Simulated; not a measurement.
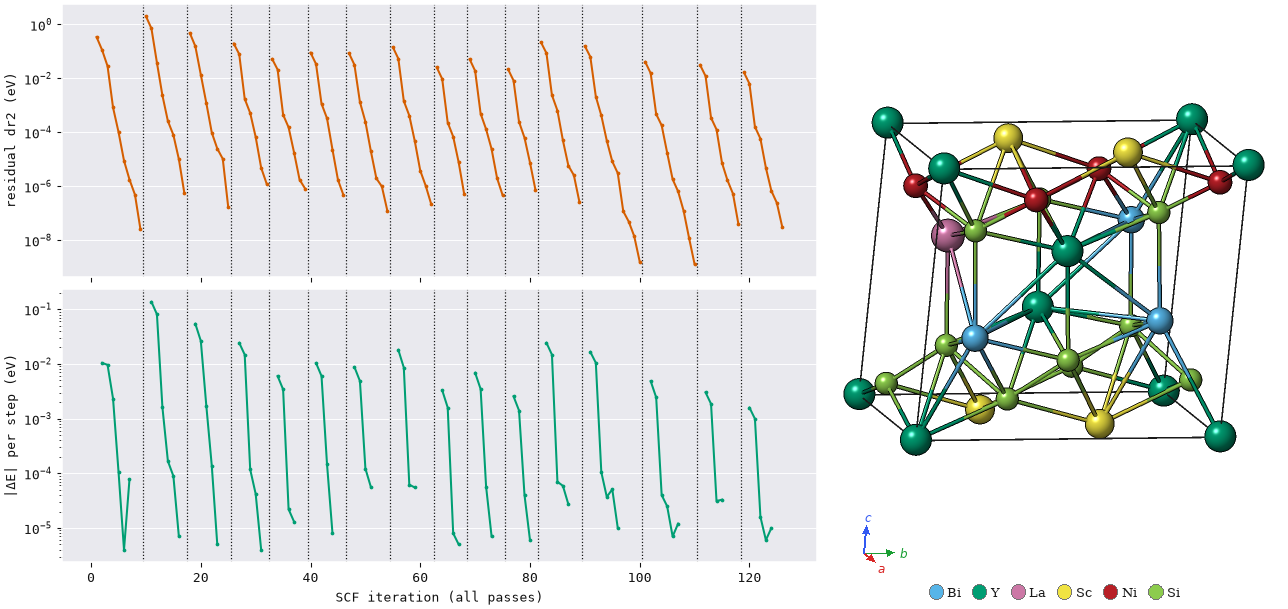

Beside the plot: the structure.

Plot: SCF iterations of a calculation: density residual dr2, step-to-step change of the Harris–Foulkes energy. LaY3Sc2Si9Ni3Bi3 (21 atoms in the cell); DFT PBE, scalar-relativistic, plane waves, PAW; cutoff 420 eV, 4×4×4 k-mesh, Gaussian smearing of 0.05 eV, no spin polarisation. Each stretch between dotted lines is the SCF of one geometry step of a relaxation. Energy differences below 3 × 10⁻⁶ eV aren't drawn. The starting density is a sum of atomic densities corrected by a trained network.

It was still iterating, at step 126, when the time limit ended it. There are 16 passes, of 6 to 11 iterations. In pass 16, the residual is still falling at the last step (down to 3 × 10⁻⁸). The residual starts near 0.3 and ends near 3 × 10⁻⁸ eV.

Run time: the PBE cell relaxation behind this (21 atoms in its input) was stopped at its time limit after 14 min of wall time on 8 threads of Arm Neoverse V2, with a peak memory of 3.6 GiB. The host was shared, and the program was a development build.
